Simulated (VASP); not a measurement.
**ScAl3: vacancies and antisites compared**

Wanted: a map of the native defects of ScAl3, all in one supercell and at one level. The start is a computed cell from the Materials Project.

Program: VASP 6.6.1. Level of theory: PBE; plane waves and PAW (Sc_sv, Al), in the first sound run; inputs show where later runs differ. Results are calculated unless marked as measured.

## Step 1: The host crystal

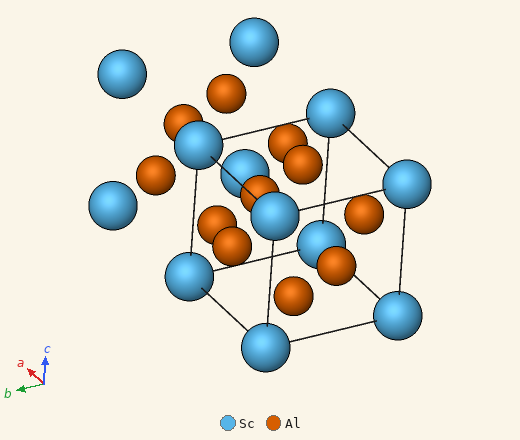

The starting structure, seen from a free direction (scandium blue, aluminium orange). 2×1×1 cells are drawn. Some periodic images of atoms are drawn too.

## Step 2: The host at zero pressure

The later steps need the crystal at this functional's own lattice; a raised cutoff keeps the stress reliable while the cell changes.

Input file INCAR:

```
SYSTEM = ScAl3
PREC = Accurate
ENCUT = 350
EDIFF = 1E-06
NELM = 120
ISMEAR = 1
SIGMA = 0.15
LREAL = .FALSE.
ALGO = Normal
GGA = PE
NBANDS = 16
LASPH = .TRUE.
LORBIT = 11
LWAVE = .FALSE.
LCHARG = .FALSE.
KPAR = 8
IBRION = 2
NSW = 40
ISIF = 3
EDIFFG = -0.02
POTIM = 0.4
```

Input file POSCAR:

```
ScAl3
1.0
    4.0878065700      0.0000000000      0.0000000000
    0.0000000000      4.0878065700      0.0000000000
    0.0000000000      0.0000000000      4.0878065700
Sc Al
1 3
Direct
    0.0000000000      0.0000000000      0.0000000000
    0.5000000000      0.5000000000      0.0000000000
    0.0000000000      0.5000000000      0.5000000000
    0.5000000000      0.0000000000      0.5000000000
```

Input file KPOINTS:

```
Automatic mesh
0
Gamma
6 6 6
0 0 0
```

Potentials, in the order of the species: Sc_sv and Al (PBE family, release 64).

The run is started by

```sh
$ mpirun -np 8 vasp_std
```

The program printed:

```text
[banner, memory and clock lines left out]
running    8 mpi-ranks, on    1 nodes
 distrk:  each k-point on    1 cores,    8 groups
 distr:  one band on    1 cores,    1 groups

 POSCAR found type information on POSCAR ScAl
 POSCAR found :  2 types and       4 ions
|                                                                             |
|           W    W    AA    RRRRR   N    N  II  N    N   GGGG   !!!           |
|           W    W   A  A   R    R  NN   N  II  NN   N  G    G  !!!           |
|           W    W  A    A  R    R  N N  N  II  N N  N  G       !!!           |
|           W WW W  AAAAAA  RRRRR   N  N N  II  N  N N  G  GGG   !            |
|           WW  WW  A    A  R   R   N   NN  II  N   NN  G    G                |
|           W    W  A    A  R    R  N    N  II  N    N   GGGG   !!!           |
|                                                                             |
|     For optimal performance we recommend to set                             |
|       NCORE = 2 up to number-of-cores-per-socket                            |
|     NCORE specifies how many cores store one orbital (NPAR=cpu/NCORE).      |
|     This setting can greatly improve the performance of VASP for DFT.       |
|     The default, NCORE=1 might be grossly inefficient on modern             |
|     multi-core architectures or massively parallel machines. Do your        |
|     Unfortunately you need to use the default for GW and RPA                |
|     calculations (for HF NCORE is supported but not extensively tested      |
|     yet).                                                                   |
|                                                                             |

 LDA part: xc-table for (Slater+PW92), standard interpolation
 POSCAR, INCAR and KPOINTS ok, starting setup
 FFT: planning ... GRIDC
 FFT: planning ... GRID_SOFT
 FFT: planning ... GRID
 WAVECAR not read
 entering main loop
       N       E                     dE             d eps       ncg     rms          rms(c)
DAV:   1     0.845698918379E+02    0.84570E+02   -0.68673E+03   648   0.833E+02
DAV:   2    -0.159611536591E+02   -0.10053E+03   -0.98388E+02   664   0.272E+02
DAV:   3    -0.201787806842E+02   -0.42176E+01   -0.41490E+01   952   0.489E+01
DAV:   4    -0.202633657903E+02   -0.84585E-01   -0.84551E-01   824   0.827E+00
DAV:   5    -0.202660057896E+02   -0.26400E-02   -0.26400E-02  1008   0.134E+00    0.888E+00
DAV:   6    -0.193427834505E+02    0.92322E+00   -0.43353E+00  1056   0.219E+01    0.313E+00
DAV:   7    -0.192981083930E+02    0.44675E-01   -0.89506E-02   816   0.229E+00    0.180E+00
DAV:   8    -0.192762087482E+02    0.21900E-01   -0.31072E-02  1000   0.139E+00    0.225E-01
DAV:   9    -0.192759142857E+02    0.29446E-03   -0.23933E-03   816   0.519E-01    0.112E-01
DAV:  10    -0.192758660856E+02    0.48200E-04   -0.18696E-04  1064   0.135E-01    0.717E-02
DAV:  11    -0.192758666189E+02   -0.53337E-06   -0.15753E-05  1000   0.255E-02    0.299E-02
DAV:  12    -0.192758615764E+02    0.50426E-05   -0.37886E-05  1072   0.658E-02    0.365E-03
DAV:  13    -0.192758615041E+02    0.72314E-07   -0.18936E-06   640   0.155E-02
   1 F= -.19275862E+02 E0= -.19275035E+02  d E =-.192759E+02
 curvature:   0.00 expect dE= 0.000E+00 dE for cont linesearch  0.000E+00
 trial: gam= 0.00000 g(F)=  0.000E+00 g(S)=  0.461E-02 ort = 0.000E+00 (trialstep = 0.100E+01)
 search vector abs. value=  0.461E-02
 bond charge predicted
       N       E                     dE             d eps       ncg     rms          rms(c)
DAV:   1    -0.192950298365E+02   -0.19168E-01   -0.45592E-01   800   0.919E+00    0.104E+00
DAV:   2    -0.192797015282E+02    0.15328E-01   -0.11570E-01   944   0.402E+00    0.202E-01
DAV:   3    -0.192783761054E+02    0.13254E-02   -0.48944E-03  1024   0.525E-01    0.124E-01
DAV:   4    -0.192779934042E+02    0.38270E-03   -0.99362E-04   808   0.254E-01    0.425E-02
DAV:   5    -0.192779832216E+02    0.10183E-04   -0.88698E-05  1032   0.979E-02    0.197E-02
DAV:   6    -0.192779791325E+02    0.40891E-05   -0.12915E-05   992   0.336E-02    0.600E-03
DAV:   7    -0.192779789681E+02    0.16441E-06   -0.42383E-07   376   0.495E-03
   2 F= -.19277979E+02 E0= -.19276856E+02  d E =-.211746E-02
 trial-energy change:   -0.002117  1 .order   -0.002118   -0.004606    0.000369
 step:   0.9258(harm=  0.9258)  dis= 0.00000  next Energy=   -19.277994 (dE=-0.213E-02)
 reached required accuracy - stopping structural energy minimisation
```

Run time: 9.6 s. Hardware: 8 MPI ranks of Intel Xeon Platinum 8488C (Sapphire Rapids), shared host; peak memory 1.3 GiB.

Lines that name or quote the potential files are left out of all logs, and their timing lines are given in words.

OUTCAR, selected parts (step 2):

```text
ion  position               nearest neighbor table
   1  0.000  0.000  0.000-   2 2.89   3 2.89   4 2.89   3 2.89   4 2.89   2 2.89   3 2.89   3 2.89
                             2 2.89   4 2.89   4 2.89   2 2.89
   2  0.500  0.500  0.000-   1 2.89   3 2.89   4 2.89   3 2.89   4 2.89   1 2.89   4 2.89   4 2.89
                             1 2.89   3 2.89   3 2.89   1 2.89
   3  0.000  0.500  0.500-   1 2.89   2 2.89   4 2.89   1 2.89   2 2.89   1 2.89   4 2.89   1 2.89
                             2 2.89   4 2.89   2 2.89   4 2.89
   4  0.500  0.000  0.500-   1 2.89   2 2.89   3 2.89   1 2.89   2 2.89   2 2.89   3 2.89   2 2.89
                             1 2.89   3 2.89   1 2.89   3 2.89

  LATTYP: Found a simple cubic cell.
 ALAT       =     4.0878065700

 Subroutine GETGRP returns: Found 48 space group operations
 (whereof 48 operations were pure point group operations)

The static configuration has the point symmetry O_h .

 Found     20 irreducible k-points:

   k-points           NKPTS =     20   k-points in BZ     NKDIM =     20   number of bands    NBANDS=     16

   dimension x,y,z NGX =    28 NGY =   28 NGZ =   28
   dimension x,y,z NGXF=    56 NGYF=   56 NGZF=   56

   ENCUT  =  350.0 eV  25.72 Ry    5.07 a.u.   6.24  6.24  6.24*2*pi/ulx,y,z

   NELECT =      20.0000    total number of electrons

 k-points in reciprocal lattice and weights: Automatic mesh
   0.00000000  0.00000000  0.00000000       0.005
   0.16666667  0.00000000  0.00000000       0.028
   0.33333333  0.00000000  0.00000000       0.028
   0.50000000  0.00000000  0.00000000       0.014
   0.16666667  0.16666667  0.00000000       0.056
   0.33333333  0.16666667  0.00000000       0.111
   0.50000000  0.16666667  0.00000000       0.056
   0.33333333  0.33333333  0.00000000       0.056
   0.50000000  0.33333333  0.00000000       0.056
[...]
0.50000000  0.50000000  0.33333333       0.028
   0.50000000  0.50000000  0.50000000       0.005

 average (electrostatic) potential at core
       1 -43.3519       2 -73.2402       3 -73.2402       4 -73.2402

 E-fermi :   7.3056

 k-point     1 :       0.0000    0.0000    0.0000
  band No.  band energies     occupation
    ...
      6       4.5598      2.00000
      7       4.5598      2.00000
      8       5.3644      2.00000
      9       5.3644      2.00000
     10       5.3644      2.00000
     11       8.4472     -0.00000
     12       8.4680     -0.00000
     13       8.4680     -0.00000
     14       8.4680     -0.00000
     15      11.8574      0.00000
    ...

 k-point     2 :       0.1667    0.0000    0.0000
  band No.  band energies     occupation
    ...
      6       3.0251      2.00000
      7       4.7587      2.00000
      8       5.3964      2.00000
      9       5.3964      2.00000
     10       6.3211      2.00000
     11       8.3357     -0.00000
     12       8.3357     -0.00000
     13       8.5436     -0.00000
     14       9.3493     -0.00000
     15      10.3871      0.00000
    ...

 k-point     3 :       0.3333    0.0000    0.0000
  band No.  band energies     occupation
    ...
      5      -1.8114      2.00000
      6       1.1513      2.00000
      7       5.2908      2.00000
      8       5.4518      2.00000
      9       5.4518      2.00000
     10       7.4505     -0.04259
     11       8.1809     -0.00000
     12       8.1809     -0.00000
     13       8.7064     -0.00000
     14       8.7803     -0.00000
    ...

  Total       -0.0319871     -0.0319871     -0.0319871     -0.0000000     -0.0000000     -0.0000000
  in kB       -0.7416673     -0.7416673     -0.7416673     -0.0000000     -0.0000000     -0.0000000
  external PRESSURE =      -0.7416673 kB  Pullay stress =       0.0000000 kB

  energy-cutoff  :      350.00
  volume of cell :       69.10
      direct lattice vectors                 reciprocal lattice vectors
     4.103540324 -0.000000000  0.000000000     0.243692013  0.000000000  0.000000000
    -0.000000000  4.103540324  0.000000000     0.000000000  0.243692013  0.000000000
     0.000000000 -0.000000000  4.103540324     0.000000000  0.000000000  0.243692013

 POSITION                                       TOTAL-FORCE (eV/Angst)
 -----------------------------------------------------------------------------------
      0.00000      0.00000      0.00000        -0.000000      0.000000      0.000000
      2.05177      2.05177      0.00000        -0.000000     -0.000000      0.000000
     -0.00000      2.05177      2.05177         0.000000     -0.000000      0.000000
      2.05177     -0.00000      2.05177        -0.000000     -0.000000      0.000000
 -----------------------------------------------------------------------------------
    total drift:                               -0.000000     -0.000000     -0.000000

  FREE ENERGIE OF THE ION-ELECTRON SYSTEM (eV)
  ---------------------------------------------------
  free  energy   TOTEN  =       -19.2779789681 eV

  energy  without entropy=      -19.2746112151  energy(sigma->0) =      -19.27685638

 reached required accuracy - stopping structural energy minimisation

 total charge
# of ion       s       p       d       tot
------------------------------------------
    1        2.183   6.136   1.283   9.602
    2        0.416   0.378   0.000   0.794
    3        0.416   0.378   0.000   0.794
    4        0.416   0.378   0.000   0.794
--------------------------------------------------
tot          3.431   7.271   1.283  11.984

[... 3 further parts left out ...]
```

The k-mesh is coarse for a metal. The run keeps the 48 symmetry operations of its start, so it cannot find a distortion of lower symmetry.

Relaxation path:

```tsv
step	energy less that of the first step (eV)	largest force (eV/Å)	pressure (GPa)	volume (Å³)
1	0.0000	0.0000	0.94	68.31
2	-0.0021	0.0000	-0.07	69.10
```

```tsv
conventional cell, symmetrised	before	after	change
a (Å)	4.088	4.104	+0.4 %
b (Å)	4.088	4.104	+0.4 %
c (Å)	4.088	4.104	+0.4 %
volume (Å³/atom)	17.08	17.27	+1.2 %
```

Final coordinates:

```xyz
4
Lattice="4.1035 0.0000 0.0000 0.0000 4.1035 0.0000 0.0000 0.0000 4.1035" Properties=species:S:1:pos:R:3 pbc="T T T"
Sc    0.0000    0.0000    0.0000
Al    2.0518    2.0518    0.0000
Al    0.0000    2.0518    2.0518
Al    2.0518    0.0000    2.0518
```

Numbers from this step:

| Property | Result |
| --- | --- |
| electronic cycles | 20 |
| electrons | 20 |
| free energy (TOTEN) | -19.28 eV |
| energy at zero smearing | -19.28 eV |
| Fermi energy | 7.306 eV |
| metallic | yes |

The run ended after 2 ionic steps, 0.002 eV below its first step, once forces and stress met EDIFFG = -0.02.

(Continued in part 2 of 6.)

[Lines on the potential files, build, host, timing and source positions are cut from VASP's logs without a mark.]

[Logs are printed without paths, hosts, clocks, repeated set-up lines and the standing remarks that a program may print on its own settings, such as how far it seeks lower states.]

[Hosts, paths, dates, database ids (printed as entryN), source tags and the programs' standing remarks are cut or masked in the printed files.]

[Runs that stopped without an error message from VASP are left out.]

[In band tables of VASP the shares of atoms and orbitals are scaled to a sum of 1 inside the atoms' spheres.]
